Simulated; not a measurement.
## ZnS: single-point calculation

System: ZnS (2 atoms in the cell).
Method: DFT PBEsol, scalar-relativistic, plane waves, PAW, no spin polarisation.

The structure derives from a Materials Project entry. Figures and captions count atoms from 1; the log counts them from 0 in places.

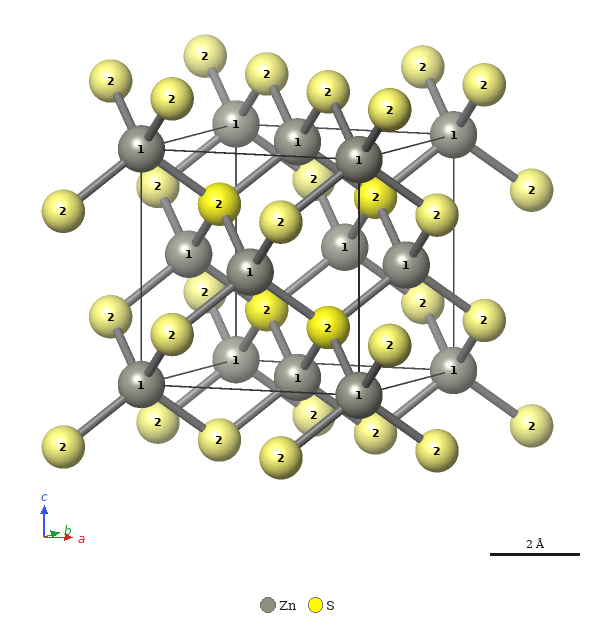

*The structure (ball-and-stick view of the cell 4 times as large as that of the calculation, set on its symmetry axes, seen slightly off an axis; neighbours outside the cell are drawn fainter; atoms are numbered from 1 in the order of the input). An atom can appear more than once, as a periodic image.*

Near neighbours in the periodic cell (some may lie outside the picture): Zn has 4 S at 2.33 Å; S has 4 Zn at 2.33 Å.

Summary:

| quantity | value |
| --- | --- |
| outcome | converged |
| space group (tolerance 0.01 Å) | F-43m (216) |
| electrons treated | 18 |
| free energy | −4167.4341 eV |
| Fermi energy | 6.818 eV |
| gap on the k-point mesh | 2.01 eV |
| pressure | −1.29 GPa |
| largest force (length of the vector) | under 0.001 eV/Å |
| hardware | 8 threads of Arm Neoverse V1, 24 GiB of memory available, shared host |
| peak memory | 0.32 GiB |

Input file:
```yaml
crystal:
  lattice:
    - [0.0, 2.6936828773, 2.6936828773]
    - [2.6936828773, 0.0, 2.6936828773]
    - [2.6936828773, 2.6936828773, 0.0]
  atoms:
    - { symbol: Zn, position: [0.0, 0.0, 0.0] }
    - { symbol: S, position: [0.25, 0.25, 0.25] }
basis:
  ecutwfc: 420
kpoints:
  mp_grid: { grid: [6, 6, 6] }
hamiltonian:
  xc: pbesol
scf:
  occupations: { method: gaussian, width: 0.1 }
output:
  forces: true
  stress: true
  eigenvalues: true
```

Command:
```bash
dft run input.yaml --threads 8 --pin off --max-ram 16384MiB --backend cpu --events-out ev --progress --plain --runs-dir out
```

Output:
```
Engine: dft, aarch64-unknown-linux-gnu
Pseudopotentials: kind: paw
Pseudopotential: Zn, paw, valence charge 12, recommended cutoff 420 eV (normal), Zn.paw
Pseudopotential: S, paw, valence charge 6, recommended cutoff 420 eV (normal), S.paw
Functional definition: PBEsol
  exchange = pbesol_x
  correlation = pbesol_c
Crystal: 2 atoms, lattice volume = 39.090 Å³
Basis set: ecut = 420 eV, 749 PW (Γ), exchange–correlation on 54×54×54 points (8 copies of the dense FFT grid, shifted against one another)
Bands: 13, of which v1, the nominal top of the filled ones, is band 9 counted from 1 (8 counted from 0)
Symmetry: 24 space group operations
Space group: F-43m (ITA 216), of the structure as read, at distance tolerance 3.4e-5 Å
k-points: 16 of 216 (time reversal used)
Non-local potential: Zn, projectors of the file, l = 0: 2, l = 1: 2, l = 2: 3, l = 3: 1
Non-local potential: S, projectors of the file, l = 0: 2, l = 1: 2, l = 2: 2
PAW form: soft (Blöchl's): semilocal exchange-correlation on the pseudo side does not see the compensation charge
PAW frozen core: Zn, regenerated for the run's functional, and the local potential with it (the file was generated under x = pbe(κ = 0.804, μ = 0.2195149727645171), c = pbe(β = 0.06672455060314922))
PAW frozen core: S, regenerated for the run's functional, and the local potential with it (the file was generated under x = pbe(κ = 0.804, μ = 0.2195149727645171), c = pbe(β = 0.06672455060314922))
PAW one-centre angular grid: Zn, 590 points (default); XC on 64 Gauss nodes
PAW one-centre angular grid: S, 110 points (default); XC on 64 Gauss nodes
Initial density: superposition of atomic densities (neutral atoms: chi_scale 0, normalization atom), corrected by the library's trained network
Initial wavefunctions: pseudopotential atomic-orbital guess
Functional: x = pbesol(κ = 0.804, μ = 0.12345679012345678), c = pbesol(β = 0.046)
SCF iter   1: F=—  HF=-4167.438323 eV  |F-HF|=—  |Δ(HF+E_count)|=         —  Δρ=5.38e-3  dr2=1.33e-2  ethr=1.77e-3  ⟨swp⟩=5.2  Hψ=1212  notcnv=0
preconditioner: auto → none  [insulator: Δε(μ)=1.956 eV  Ē_g=12.140 eV  σ=0.100 eV  W_gap=1.00  n_scr=14 (ndim 8)  ℏωp=25.2 eV  f_vac=0.025  D(μ)=0.00/eV (n_scr^D=0)  ε∞_Penn≈5.3]
SCF iter   2: F=—  HF=-4167.434097 eV  |F-HF|=—  |Δ(HF+E_count)|=   4.23e-3  Δρ=8.74e-4  dr2=1.51e-4  ethr=7.39e-5  ⟨swp⟩=2.8  Hψ=486  notcnv=0
SCF iter   3: F=—  HF=-4167.434126 eV  |F-HF|=—  |Δ(HF+E_count)|=   2.94e-5  Δρ=7.21e-4  dr2=1.11e-4  ethr=8.41e-7  ⟨swp⟩=2.0  Hψ=336  notcnv=0
SCF iter   4: F=—  HF=-4167.434137 eV  |F-HF|=—  |Δ(HF+E_count)|=   1.08e-5  Δρ=2.45e-4  dr2=1.85e-5  ethr=6.15e-7  ⟨swp⟩=2.0  Hψ=336  notcnv=0
SCF iter   5: F=—  HF=-4167.434141 eV  |F-HF|=—  |Δ(HF+E_count)|=   3.64e-6  Δρ=2.26e-5  dr2=9.52e-8  ethr=1.03e-7  ⟨swp⟩=2.0  Hψ=336  notcnv=0
SCF iter   6: F=-4167.434141 eV  HF=-4167.434141 eV  |F-HF|=7.06e-10  |Δ(HF+E_count)|=   1.21e-7  Δρ=4.19e-6  dr2=3.86e-9  ethr=5.29e-10  ⟨swp⟩=2.9  Hψ=833  notcnv=0
SCF 1 converged in 6 iterations: F = -4167.434141 eV  dr2 = 3.86e-9
  greatest PAW one-centre occupation: 0.983 electrons in one spin orbital (limit 2), on the Zn atom at site 0 (counted from 0), in its partial waves of l = 2
```

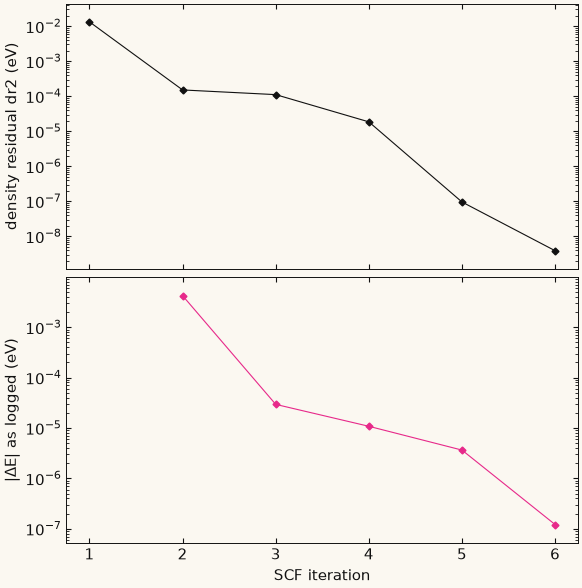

*Convergence of the self-consistent field: density residual dr2 and size of the energy change against the SCF iteration.*

The residual falls at every step.

```
SCF converged after 6 iterations
Free energy (F): -4167.434141 eV
Harris-Foulkes:  -4167.434141 eV  (|F-HF|=7.06e-10)
Internal energy: -4167.434141 eV  (E = F + TS)
E sigma→0 (E₀):  -4167.434141 eV
Fermi energy:    6.818107 eV
--- Per-component energies (eV) ---
  E_band       = 4.316952
  E_kinetic    = 238.195726
  E_local      = -2035.715243  (includes V_loc(G=0)·N_el)
  E_nonlocal   = 644.003668
  E_hartree    = 849.557896
  E_xc         = -231.859872
  E_vxc        = -139.984055  (∫ρ·V_xc dr)
  E_paw        = -2375.225973  (= ΣΔE_a)
  E_vpaw       = -401.300313  (= ΣTr[D̂ρ^β])
  E_aug_tail   = -0.000370  (compensation charges beyond the density's cutoff)
  E_ewald      = -1257.249278
  E_core_change = 0.859304  (= ΣΔE_core)
  E_smearing   = -0.000000  (= −TS)
  E_closure    = -0.000000  (closes the sum)
  Σ components = -4167.434141   (vs F -4167.434141, Δ=0.00e0)
--- Forces (eV/Å), atoms counted from 1 ---
  atom   1  Zn     0.00000000     0.00000000    -0.00000000
  atom   2  S     -0.00000000     0.00000000     0.00000000
  max |Σ_I F_I| component: 2.31e-17 eV/Å
--- Stress (GPa, compression-positive) ---
       -1.290004      -0.000000      -0.000000
        0.000000      -1.290004       0.000000
       -0.000000       0.000000      -1.290004
  P = ⅓ Tr σ = -1.2900 GPa (-12.900 kbar)
--- Band table (eV; the first three rows and the last of 16) ---
  k-point 0: bands = ["-7.4093", "-0.6036", "-0.6036", "-0.6036", "-0.0937", "-0.0937", "5.8102", "5.8102", "5.8102", "7.8206", "12.0749", "12.0749", "12.0749"]
  k-point 1: bands = ["-7.2000", "-0.6004", "-0.5676", "-0.5676", "-0.0958", "-0.0958", "4.0809", "5.5562", "5.5562", "8.9494", "12.0557", "12.4823", "12.4823"]
  k-point 2: bands = ["-6.7234", "-0.5078", "-0.5078", "-0.4513", "-0.0819", "-0.0819", "1.8369", "5.1169", "5.1169", "9.1444", "12.7230", "12.7230", "13.5201"]
  k-point 15: bands = ["-6.1167", "-0.5212", "-0.3034", "-0.2153", "-0.0708", "0.2712", "1.1388", "3.0966", "3.1359", "10.4902", "11.0855", "14.6984", "14.7004"]
```

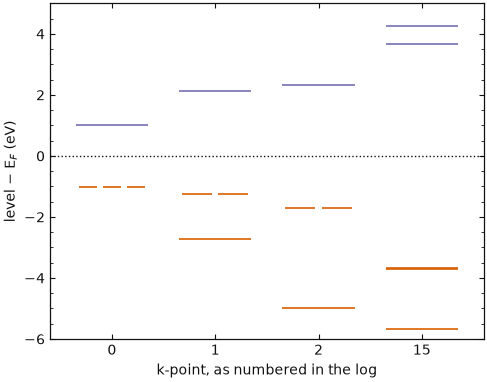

*Kohn–Sham levels near the Fermi level (dotted) at the few k-points that the log prints; levels within 0.02 eV of each other stand side by side.*

Among these points the highest filled and lowest empty levels are 2.01 eV apart, which is the gap on the mesh.

Time and hardware: the PBEsol single point behind this (2 atoms in its input) took 0.37 s of wall time on 8 threads of Arm Neoverse V1. The machine was shared with other jobs. The program was a development build.
